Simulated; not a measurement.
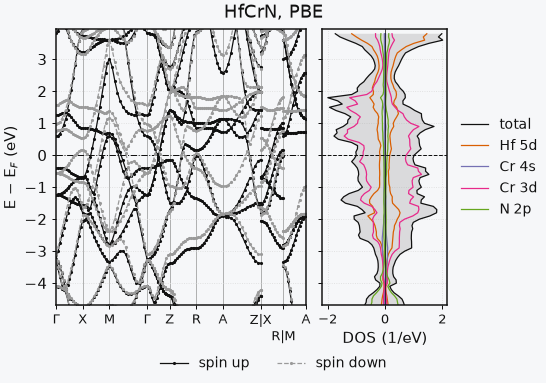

Band structure and density of states. Energies are counted from the Fermi level. The partial curves are projected on Löwdin-orthogonalised atomic shells. Spin-down states are drawn negative.

This input was run:

```
crystal:
  lattice:
    - [3.196216607, 0.0, 0.0]
    - [0.0, 3.196216607, 0.0]
    - [0.0, 0.0, 3.7556481434]
  atoms:
    - { symbol: Hf, position: [0.0, 0.0, 0.0] }
    - { symbol: Cr, position: [0.5, 0.5, 0.5], spin: 0.84 }
    - { symbol: "N", position: [0.5, 0.5, 0.0] }
basis:
  ecutwfc: 420
kpoints:
  mp_grid: { grid: [14, 14, 12] }
  band_path:
    path:
      - [[0.0, 0.0, 0.0], [0.0, 0.5, 0.0], [0.5, 0.5, 0.0], [0.0, 0.0, 0.0], [0.0, 0.0, 0.5], [0.0, 0.5, 0.5], [0.5, 0.5, 0.5], [0.0, 0.0, 0.5]]
      - [[0.0, 0.5, 0.0], [0.0, 0.5, 0.5]]
      - [[0.5, 0.5, 0.0], [0.5, 0.5, 0.5]]
    npoints: 14
hamiltonian:
  xc: pbe
scf:
  occupations: { method: gaussian, width: 0.1 }
  n_extra_bands: 7
output:
  forces: true
  stress: true
  eigenvalues: true
  populations: true
  dos: { projected: true, de: 0.02, nscf_kmesh: { grid: [17, 17, 15] } }
  bader: true
  write_density: true
  write_potential: true
  elf: true
  volumetric_format: npy
magnetization:
  spin_polarized: true
checkpoint:
  read: start.run
  write: ck
  compress: false
  write_wavefunctions: false
  write_every: 100000
```

Command:
```bash
dft run input.yaml --threads 1 --pin off --max-ram 2560MiB --backend cpu --events-out ev --progress --plain --runs-dir out
```

Does this material conduct, going by its bands?

Answer. A metal: bands cross the Fermi level along this path.

What is the density of states at the Fermi level?

Answer. The density of states at the Fermi level is about 2.1 per eV and cell (mean within 0.25 eV), or 0.71 per atom.

The structure is an invented one, so it need not be a known or stable phase. Spin-orbit coupling is left out, which matters for Hf.

The calculation behind this (3 atoms in its input, 2 SCF iterations) took 1.9 min (wall time) on one thread of AMD EPYC (Zen 3), with a peak memory of 0.69 GiB. The host was shared with other jobs. The program was a development build.
